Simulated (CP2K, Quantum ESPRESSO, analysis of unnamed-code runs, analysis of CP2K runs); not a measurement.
# V_Cl in LiCl (Fm-3m): how far do the levels depend on the basis and the functional? (CP2K), part 2 of 2

Question: at which Fermi levels does V_Cl in LiCl (Fm-3m) change its charge, and how much of the answer depends on the basis and the functional? The model is a cell of 64 host atoms with 1 Cl taken out.

CP2K 2026.2; CP2K Gaussian and plane waves DFT, PBEsol, SR-DZVP basis, GTH potentials; charged supercells in a uniform background, point-charge correction with alignment at far sites; energies and band edges count from a defect-free reference that was run again at each level.

So far. Step 2 (Band edges): The gap at this level is 6.21 eV.

## Step 3: Relaxing each charge state (continued)

Level of this step: CP2K Gaussian and plane waves DFT, PBEsol, SR-DZVP basis, GTH potentials; relaxation of all atoms of a defect supercell (CP2K).

Step by step:

```
step  energy less that of the first step (eV)
   0                                   0.0000
   1                                  -0.0539
   2                                  -0.0925
   3                                  -0.0981
```

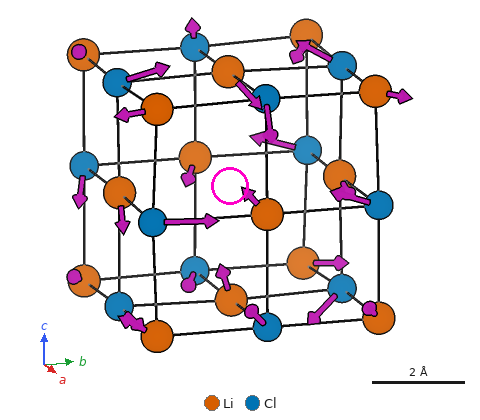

Displacements in the relaxation near the centre, exaggerated; the longest in the cell stands for 0.07 Å. A ring marks the centre wherever it is empty.

The atoms that moved most (Å):

| atom | dx | dy | dz | length |
| --- | --- | --- | --- | --- |
| Cl60 | -0.037 | 0.018 | -0.054 | 0.068 |
| Cl45 | -0.001 | 0.067 | -0.004 | 0.067 |
| Cl24 | 0.031 | -0.044 | -0.025 | 0.059 |
| Cl16 | -0.014 | 0.057 | 0.008 | 0.059 |
| Cl61 | -0.047 | -0.033 | 0.005 | 0.057 |
| Cl21 | 0.052 | -0.025 | -0.003 | 0.057 |
| Cl30 | -0.027 | -0.048 | 0.011 | 0.056 |
| Cl52 | -0.054 | -0.002 | 0.007 | 0.055 |

Neighbours of the ideal centre at the end:

| atom | distance (Å) |
| --- | --- |
| Li28 | 2.519 |
| Li56 | 2.528 |
| Li19 | 2.531 |
| Li12 | 2.531 |
| Li27 | 2.534 |
| Li25 | 2.541 |
| Cl31 | 3.572 |
| Cl8 | 3.574 |
| Cl29 | 3.576 |
| Cl14 | 3.577 |
| Cl24 | 3.581 |
| Cl21 | 3.585 |
| Cl60 | 3.586 |
| Cl16 | 3.589 |
| Cl45 | 3.590 |
| Cl61 | 3.591 |

Energies on the run's own zero. States near gap, by row:

```csv
spin,k,band,energy (eV),filled by count
up,0,153,0.2382,1
up,0,154,0.4853,1
up,0,155,0.4866,1
up,0,156,0.4874,1
up,0,157,4.653,1
up,0,158,6.902,0
up,0,159,7.645,0
up,0,160,7.645,0
up,0,161,7.647,0
down,0,152,0.2427,1
down,0,153,0.2436,1
down,0,154,0.4885,1
down,0,155,0.4898,1
down,0,156,0.4906,1
down,0,157,5.794,0
down,0,158,6.984,0
down,0,159,7.661,0
down,0,160,7.662,0
```

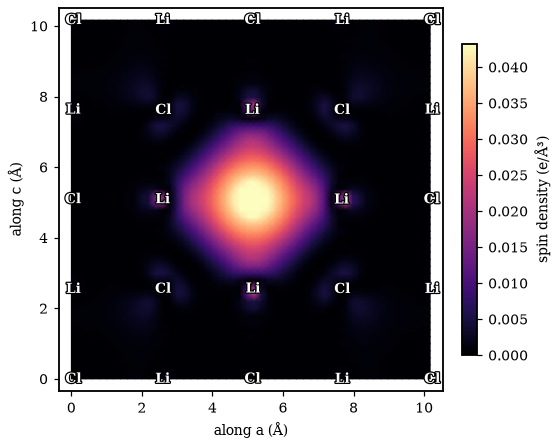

Spin density in the ac plane at fractional y = 0.500, through the centre, with atoms of Li and Cl within 0.45 Å of it.

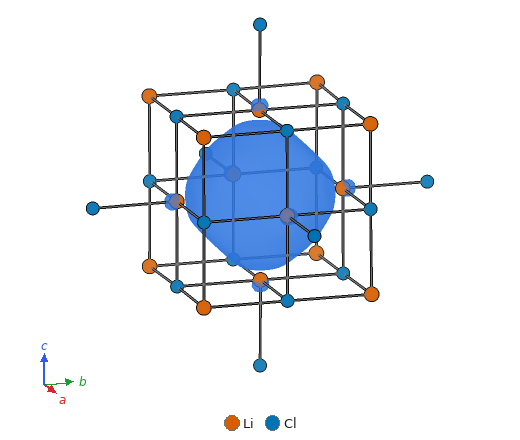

Surface of spin density = 0.0072 e/Å³, which holds about 70 % of the integral of its size. Atoms within 5.5 Å of the centre are drawn.

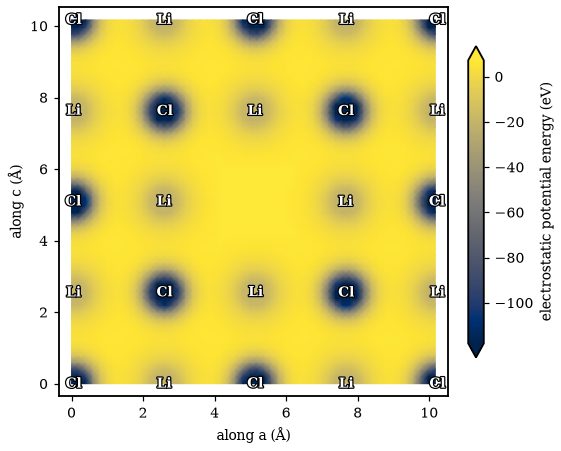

Electrostatic potential energy in the ac plane at fractional y = 0.500, through the centre, with atoms of Li and Cl within 0.45 Å of it. With pseudopotentials it is smooth inside the atoms' cores, unlike the true potential.

The states that were run, at the zone centre alone, on 1 thread of Arm Neoverse V2, shared host:

```csv
charge,moment (μB),outcome,structures computed,largest displacement of a host atom from its site (Å),lowest empty less highest filled level (eV)
+1,0,converged,5,0.23,5.33
−1,0,converged,7,0.33,2.08
0,1,converged,4,0.03,1.14
```

Against the host's sites the lattice moves most at charge −1 (0.33 Å); the smallest move among the states is 0.03 Å.

## Step 4: Corrections and levels

A charged cell interacts with its images and the background. The point-charge term, screened by the static dielectric constant, takes that out, and the potential far from the defect is aligned with the host's. Chemical potentials: Cl (Cl2 molecule) and Li (bcc), run alike.

By state, in eV; the first energy still holds the atoms taken out or put in:

| charge | moment (μB) | energy over the host, electrons at the valence top | point-charge term | potential shift at far sites | its spread | correction |
| --- | --- | --- | --- | --- | --- | --- |
| −1 | 0 | 415.135 | 0.171 | -0.170 | 0.040 | 0.341 |
| 0 | 1 | 410.661 | 0.000 | - | - | 0.000 |
| +1 | 0 | 406.312 | 0.171 | -0.148 | 0.036 | 0.023 |

Potentials at atomic sites for charge −1, some of the atoms; distances and the model charge refer to the site on which the defect was built:

```csv
atom,distance from that site (Å),potential less the host's (eV),point-charge model (eV)
Li28,2.218,0.531,0.224
Cl60,3.617,-0.155,0.027
Cl45,3.620,-0.173,0.027
Li10,4.376,-0.274,-0.023
Li18,4.385,-0.272,-0.023
Li58,5.661,-0.184,-0.042
Li43,5.664,-0.189,-0.042
Cl5,6.230,-0.261,-0.064
Cl39,6.233,-0.258,-0.064
Cl7,7.188,-0.149,-0.070
Li42,7.620,-0.292,-0.084
```

Over the charge states the far sites scatter by a standard deviation of up to 0.04 eV about the model once its mean shift is taken off, which is the uncertainty of the alignment.

Limit set by the element alone; other compounds of these elements are not counted. Chemical potentials from the elements' reference states: Cl 0.00 eV, Li -3.84 eV. Formation energy by charge state (Cl-rich; gap 6.21 eV):

```csv
charge,at valence top (eV),at conduction bottom (eV),correction included (eV)
+1,0.34,6.54,0.02
0,4.66,4.66,0.00
−1,9.48,3.27,0.34
```

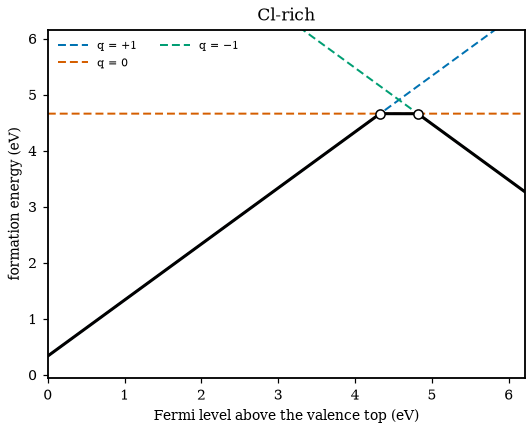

Formation energy against Fermi level; the thick line follows the lowest charge state and circles mark the transition levels.

Limit set by the element alone; other compounds of these elements are not counted. Chemical potentials from the elements' reference states: Li 0.00 eV, Cl -3.84 eV. Formation energies (Li-rich), with the Fermi level at the valence top and at the conduction bottom (gap 6.21 eV):

| charge | at valence top (eV) | at conduction bottom (eV) | correction included (eV) |
| --- | --- | --- | --- |
| +1 | -3.50 | 2.70 | 0.02 |
| 0 | 0.82 | 0.82 | 0.00 |
| −1 | 5.64 | -0.57 | 0.34 |

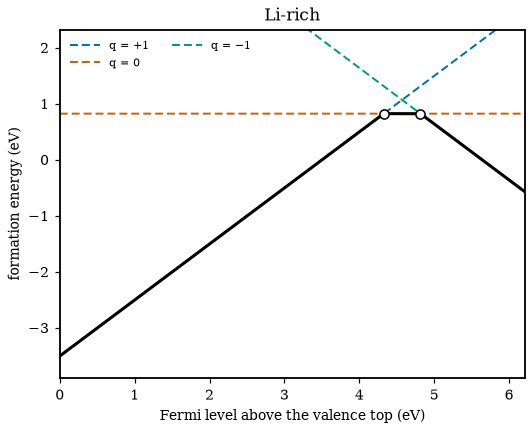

Formation energy against Fermi level; the thick line follows the lowest charge state and circles mark the transition levels.

So at this level: (+1/0) at 4.33 eV (4.35 without the correction) and (0/−1) at 4.82 eV (4.47 without the correction), in a gap of 6.21 eV. At the zone centre alone a defect band is sampled at one point, which in cells of this size can move these levels by tenths of an eV or more.

## Step 5: CP2K, HSE06, UZH-DZVP, ADMM, with orbitals at the vacancy, Γ

PBEsol makes the gap too small and spreads bound carriers. HSE06 mixes in exact exchange, which the auxiliary density matrix method (ADMM) makes affordable here, with the basis and potentials made for hybrids (UZH-DZVP); a short PBE run supplies the starting orbitals and screens the integrals. The structures are kept, so only the electrons respond.

defect.inp

```
&GLOBAL
  PROJECT defect
  RUN_TYPE ENERGY
  PRINT_LEVEL LOW
&END GLOBAL
&FORCE_EVAL
  METHOD QS
  &DFT
    BASIS_SET_FILE_NAME BASIS_MOLOPT_UZH
    BASIS_SET_FILE_NAME BASIS_ADMM_UZH
    POTENTIAL_FILE_NAME POTENTIAL_UZH
    CHARGE 1
    &AUXILIARY_DENSITY_MATRIX_METHOD
      ADMM_TYPE ADMM2
      EXCH_CORRECTION_FUNC PBEX
    &END AUXILIARY_DENSITY_MATRIX_METHOD
    WFN_RESTART_FILE_NAME start-RESTART.wfn
    &MGRID
      CUTOFF 500
      REL_CUTOFF 45
      NGRIDS 5
    &END MGRID
    &QS
      METHOD GPW
      MIN_PAIR_LIST_RADIUS -1
      EPS_DEFAULT 1.0E-10
    &END QS
    &SCF
      SCF_GUESS RESTART
      EPS_SCF 1.0E-6
      MAX_SCF 16
      &OT ON
        MINIMIZER DIIS
        PRECONDITIONER FULL_SINGLE_INVERSE
        ENERGY_GAP 0.001
      &END OT
      &OUTER_SCF ON
        EPS_SCF 1.0E-6
        MAX_SCF 12
      &END OUTER_SCF
    &END SCF
    &XC
      &XC_FUNCTIONAL
        &HYB_GGA_XC_HSE06
        &END HYB_GGA_XC_HSE06
      &END XC_FUNCTIONAL
      &HF
        FRACTION 0.25
        &SCREENING
          EPS_SCHWARZ 1.0E-6
          SCREEN_ON_INITIAL_P T
        &END SCREENING
        &MEMORY
          MAX_MEMORY 1265
        &END MEMORY
        &INTERACTION_POTENTIAL
          POTENTIAL_TYPE SHORTRANGE
          OMEGA 0.11
        &END INTERACTION_POTENTIAL
      &END HF
    &END XC
    &PRINT
      &MULLIKEN ON
        &EACH
          QS_SCF 0
          GEO_OPT 0
          CELL_OPT 0
          MD 0
        &END EACH
        ADD_LAST NUMERIC
      &END MULLIKEN
      &MO_CUBES ON
        NHOMO 8
        NLUMO 5
        WRITE_CUBE F
        &EACH
          QS_SCF 0
          GEO_OPT 0
          CELL_OPT 0
          MD 0
        &END EACH
        ADD_LAST NUMERIC
      &END MO_CUBES
      &E_DENSITY_CUBE ON
        STRIDE 2 2 2
        &EACH
          QS_SCF 0
          GEO_OPT 0
          CELL_OPT 0
          MD 0
        &END EACH
        ADD_LAST NUMERIC
      &END E_DENSITY_CUBE
      &V_HARTREE_CUBE ON
        STRIDE 2 2 2
        &EACH
          QS_SCF 0
          GEO_OPT 0
          CELL_OPT 0
          MD 0
        &END EACH
        ADD_LAST NUMERIC
      &END V_HARTREE_CUBE
    &END PRINT
  &END DFT
  &SUBSYS
    &CELL
      A 10.1684892000 0.0000000000 0.0000000000
      B 0.0000000000 10.1684892000 0.0000000000
      C 0.0000000000 0.0000000000 10.1684892000
      PERIODIC XYZ
    &END CELL
    &COORD
      Li  -0.0088890000 0.0057780000 0.0005870000
      Li  -0.0130590000 2.5504930000 2.5338460000
[... 9 atom lines left out ...]
      Li  2.5396020000 2.3286180000 5.0912720000
[... 6 atom lines left out ...]
      Li  2.5496290000 5.0924930000 2.3289710000
[... 5 atom lines left out ...]
      Li  -0.2186590000 5.0990840000 5.0861360000
[... 1 atom line left out ...]
      Li  2.5415610000 5.0735710000 7.8465050000
      Li  2.5376360000 7.8407460000 5.0861210000
[... 27 atom lines left out ...]
      Li  5.3007670000 5.0870440000 5.0812590000
[... 6 atom lines left out ...]
      Cl  7.6242810000 7.6135870000 7.6144120000
      Clg 2.5385532625 5.0863426844 5.0882077625
    &END COORD
    &KIND Clg
      ELEMENT Cl
      BASIS_SET DZVP-MOLOPT-PBE0-GTH-q7
      BASIS_SET AUX_FIT admm-dz-q7
      GHOST T
    &END KIND
    &KIND Li
      BASIS_SET DZVP-MOLOPT-PBE0-GTH-q3
      POTENTIAL GTH-PBE0-q3
      BASIS_SET AUX_FIT admm-dz-q3
    &END KIND
    &KIND Cl
      BASIS_SET DZVP-MOLOPT-PBE0-GTH-q7
      POTENTIAL GTH-PBE0-q7
      BASIS_SET AUX_FIT admm-dz-q7
    &END KIND
    &PRINT
      &ATOMIC_COORDINATES ON
      &END ATOMIC_COORDINATES
      &CELL ON
      &END CELL
    &END PRINT
  &END SUBSYS
  &PRINT
    &FORCES ON
    &END FORCES
  &END PRINT
&END FORCE_EVAL
```

start.inp

```
&GLOBAL
  PROJECT start
  RUN_TYPE ENERGY
  PRINT_LEVEL LOW
&END GLOBAL
&FORCE_EVAL
  METHOD QS
  &DFT
    BASIS_SET_FILE_NAME BASIS_MOLOPT_UZH
    BASIS_SET_FILE_NAME BASIS_ADMM_UZH
    POTENTIAL_FILE_NAME POTENTIAL_UZH
    CHARGE 1
    &MGRID
      CUTOFF 500
      REL_CUTOFF 45
      NGRIDS 5
    &END MGRID
    &QS
      METHOD GPW
      EPS_DEFAULT 1.0E-10
    &END QS
    &SCF
      SCF_GUESS ATOMIC
      EPS_SCF 1.0E-4
      MAX_SCF 16
      &OT ON
        MINIMIZER DIIS
        PRECONDITIONER FULL_ALL
        ENERGY_GAP 0.001
      &END OT
      &OUTER_SCF ON
        EPS_SCF 1.0E-4
        MAX_SCF 12
      &END OUTER_SCF
    &END SCF
    &XC
      &XC_FUNCTIONAL PBE
      &END XC_FUNCTIONAL
    &END XC
    &PRINT
      &MULLIKEN ON
        &EACH
          QS_SCF 0
          GEO_OPT 0
          CELL_OPT 0
          MD 0
        &END EACH
        ADD_LAST NUMERIC
      &END MULLIKEN
      &MO_CUBES ON
        NHOMO 8
        NLUMO 5
        WRITE_CUBE F
        &EACH
          QS_SCF 0
          GEO_OPT 0
          CELL_OPT 0
          MD 0
        &END EACH
        ADD_LAST NUMERIC
      &END MO_CUBES
    &END PRINT
  &END DFT
  &SUBSYS
    &CELL
      A 10.1684892000 0.0000000000 0.0000000000
      B 0.0000000000 10.1684892000 0.0000000000
      C 0.0000000000 0.0000000000 10.1684892000
      PERIODIC XYZ
    &END CELL
    &COORD
      Li  -0.0088890000 0.0057780000 0.0005870000
      Li  -0.0130590000 2.5504930000 2.5338460000
[... 9 atom lines left out ...]
      Li  2.5396020000 2.3286180000 5.0912720000
[... 6 atom lines left out ...]
      Li  2.5496290000 5.0924930000 2.3289710000
[... 5 atom lines left out ...]
      Li  -0.2186590000 5.0990840000 5.0861360000
[... 1 atom line left out ...]
      Li  2.5415610000 5.0735710000 7.8465050000
      Li  2.5376360000 7.8407460000 5.0861210000
[... 27 atom lines left out ...]
      Li  5.3007670000 5.0870440000 5.0812590000
[... 6 atom lines left out ...]
      Cl  7.6242810000 7.6135870000 7.6144120000
      Clg 2.5385532625 5.0863426844 5.0882077625
    &END COORD
    &KIND Clg
      ELEMENT Cl
      BASIS_SET DZVP-MOLOPT-PBE0-GTH-q7
      GHOST T
    &END KIND
    &KIND Li
      BASIS_SET DZVP-MOLOPT-PBE0-GTH-q3
      POTENTIAL GTH-PBE0-q3
    &END KIND
    &KIND Cl
      BASIS_SET DZVP-MOLOPT-PBE0-GTH-q7
      POTENTIAL GTH-PBE0-q7
    &END KIND
    &PRINT
      &ATOMIC_COORDINATES ON
      &END ATOMIC_COORDINATES
      &CELL ON
      &END CELL
    &END PRINT
  &END SUBSYS
  &PRINT
    &FORCES ON
    &END FORCES
  &END PRINT
&END FORCE_EVAL
```

On the command line:

```sh
OMP_NUM_THREADS=1 cp2k.psmp -i start.inp -o start.out
OMP_NUM_THREADS=1 cp2k.psmp -i defect.inp -o defect.out
```

Numbers of over 12 decimals in the logs are rounded to 6 here.

The program printed:

```text
CP2K| version string:                                       CP2K version 2026.2
 CP2K| Input file name                                                defect.inp

[...]
GLOBAL| Basis set file name                                    BASIS_MOLOPT_UZH
 GLOBAL| Potential file name                                       POTENTIAL_UZH
[...]
GLOBAL| Project name                                                     defect
 GLOBAL| Run type                                                         ENERGY
[...]
GLOBAL| Total number of message passing processes                             1
 GLOBAL| Number of threads for this process                                    1
[...]
CELL| Volume [angstrom^3]:                                          1051.403201
 CELL| Vector a [angstrom]:      10.168     0.000     0.000   |a| =    10.168489
 CELL| Vector b [angstrom]:       0.000    10.168     0.000   |b| =    10.168489
 CELL| Vector c [angstrom]:       0.000     0.000    10.168   |c| =    10.168489
 CELL| Angle (b,c), alpha [degree]:                                    90.000000
 CELL| Angle (a,c), beta  [degree]:                                    90.000000
 CELL| Angle (a,b), gamma [degree]:                                    90.000000
 CELL| Numerically orthorhombic:                                             YES
 CELL| Periodicity                                                           XYZ

[...]
TOTAL NUMBERS AND MAXIMUM NUMBERS

  Total number of            - Atomic kinds:                                   3
                             - Atoms:                                         64
                             - Shell sets:                                    64
[...]
Hartree-Fock Exchange energy:                               -30.958127

  Total energy:                                              -708.310389

  outer SCF iter =    1 RMS gradient =   0.50E-06 energy =       -708.3103885577
  outer SCF loop converged in   1 iterations or   11 steps

 The electron density is written in Cube    file format to the file:

 defect-ELECTRON_DENSITY-1_0.cube

 !-----------------------------------------------------------------------------!
                     Mulliken Population Analysis

 #  Atom  Element  Kind  Atomic population                           Net charge
       1     Li       1          2.361769                              0.638231
       2     Li       1          2.368755                              0.631245
       3     Li       1          2.359191                              0.640809
[...]
63     Cl       2          7.619688                             -0.619688
      64     Cl       3         -0.024678                              0.024678
 # Total charge                            312.000000                  1.000000

 !-----------------------------------------------------------------------------!

  Eigenvalues of the occupied subspace spin            1
 ---------------------------------------------
      -1.72431049     -1.72429326     -1.72419123     -1.72418058
      -1.72417955     -1.72413813     -1.72113013     -1.72110698
      -1.72103332     -1.72099187     -1.72092308     -1.72092137
[...]
-0.02575286     -0.01827475     -0.01823570     -0.01822542
 Fermi Energy [eV] :   -0.495939

  Using OT eigensolver for additional unoccupied orbitals spin            1
  Lowest Eigenvalues of the unoccupied subspace spin            1
 -----------------------------------------------------
 OT| Eigensolver reached convergence in 77 iterations
       0.22849413      0.28165902      0.30469980      0.30474497
       0.30478765

 HOMO - LUMO gap [eV] :    6.713580

 ENERGY| Total FORCE_EVAL ( QS ) energy [hartree]           -708.310389
```

By state, in eV; the first energy still holds the atoms taken out or put in:

```csv
charge,moment (μB),"energy over the host, electrons at the valence top",point-charge term,potential shift at far sites,its spread,correction
−1,0,417.807,0.171,-0.178,0.040,0.349
0,1,412.342,0.000,-,-,0.000
+1,0,406.899,0.171,-0.146,0.036,0.025
```

Against the first level the gap goes from 6.21 to 7.77 eV, and the level that moves most, (+1/0), from 4.33 to 5.42 eV; counted from the conduction bottom it moves by 0.47 eV, so it follows the conduction band more closely, by this count alone (no common zero is set between the two levels of method).

## Step 6: Side by side

Gap and levels in eV, each above its own valence top:

| level of method | gap | (+1/0) | (0/−1) | runs |
| --- | --- | --- | --- | --- |
| CP2K, PBEsol, SR-DZVP, with orbitals at the vacancy, Γ | 6.21 | 4.33 | 4.82 | relaxations |
| CP2K, HSE06, UZH-DZVP, ADMM, with orbitals at the vacancy, Γ | 7.77 | 5.42 | 5.81 | single points |

Formation energies in eV with the Fermi level at the valence top and the elements as references, each run at its own level:

```
                                             level of method     +1     0     −1
      CP2K, PBEsol, SR-DZVP, with orbitals at the vacancy, Γ   0.34  4.66   9.48
CP2K, HSE06, UZH-DZVP, ADMM, with orbitals at the vacancy, Γ  -0.48  4.94  10.76
```

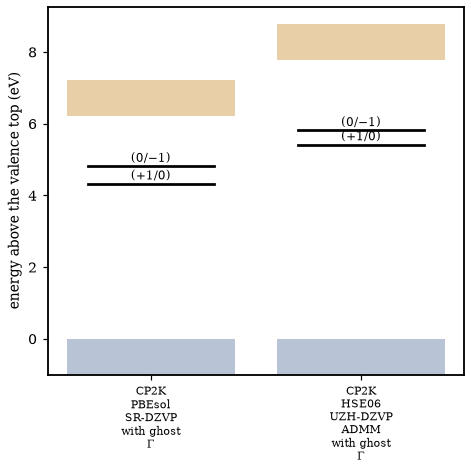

Transition levels between the valence band (below) and the conduction band (above), by level of method.

## Step 7: Results

```
gap of the host (CP2K, PBEsol)                                                  : 6.21 eV
gap with HSE06                                                                  : 7.77 eV
level (plus 1/0), CP2K, PBEsol, SR-DZVP, with orbitals at the vacancy, Γ        : 4.33 eV above the valence top
level (0/minus 1), CP2K, PBEsol, SR-DZVP, with orbitals at the vacancy, Γ       : 4.82 eV above the valence top
level (plus 1/0), CP2K, HSE06, UZH-DZVP, ADMM, with orbitals at the vacancy, Γ  : 5.42 eV above the valence top
level (0/minus 1), CP2K, HSE06, UZH-DZVP, ADMM, with orbitals at the vacancy, Γ : 5.81 eV above the valence top
```

In words: At the level trusted most (CP2K, HSE06, UZH-DZVP, ADMM, with orbitals at the vacancy, Γ) the charge changes at 5.42 eV (+1/0) and 5.81 eV (0/−1) above the valence top, in a gap of 7.77 eV. HSE06, with its own basis and potentials, opens the gap by 1.56 eV, and the levels move by 1.00 to 1.09 eV against the valence top; a relaxation under the hybrid, not done here, would move them further. Runs with Quantum ESPRESSO plane-wave DFT, PBEsol, PseudoDojo 0.4.1 SR PBEsol standard potentials (one or more hit the time limit) were made too; they are left aside, since no levels on a mended reference were formed for them. CP2K warns that the screened exchange reaches further than half the cell and that total energies may suffer; neither this nor the small auxiliary basis was tested against a larger cell or plane waves, so the hybrid's gap and levels are rough. The formation energy turns negative for some Fermi levels (Li-rich), which would push the Fermi level away from there. Only the charges −1, 0 and +1 were placed; others may be stable too. With its standard share of exact exchange, a screened hybrid still makes the gap of so wide-gap an insulator too small, which bears on the distance of the levels from both edges. What this leaves open: sampling at the zone centre alone can move energies of charged and open-shell states by tenths of an eV or more in cells of this size; where a gas molecule sets a chemical potential or the host's formation energy, its binding is uncorrected.

[Logs are printed without paths, hosts, clocks, repeated set-up lines and the standing remarks that a program may print on its own settings, such as how far it seeks lower states.]

[Hosts, paths, dates, database ids (printed as entryN), source tags and the programs' standing remarks are cut or masked in the printed files.]

[For some hosts the program warned that the k-mesh of the response run may be too coarse for force constants and the static dielectric constant; such warnings are not shown here.]

[Charge tables in the logs are Mulliken or Hirshfeld populations, whose sizes and signs can differ; where basis functions stand at a vacancy, SIESTA counts their charge against the missing atom's valence.]

[In relaxation paths of CP2K, step 0 can be the structure after the first move, since the trajectory file begins there, and the last row can be the final structure solved once more.]

[This study's Quantum ESPRESSO runs used version 7.5.]
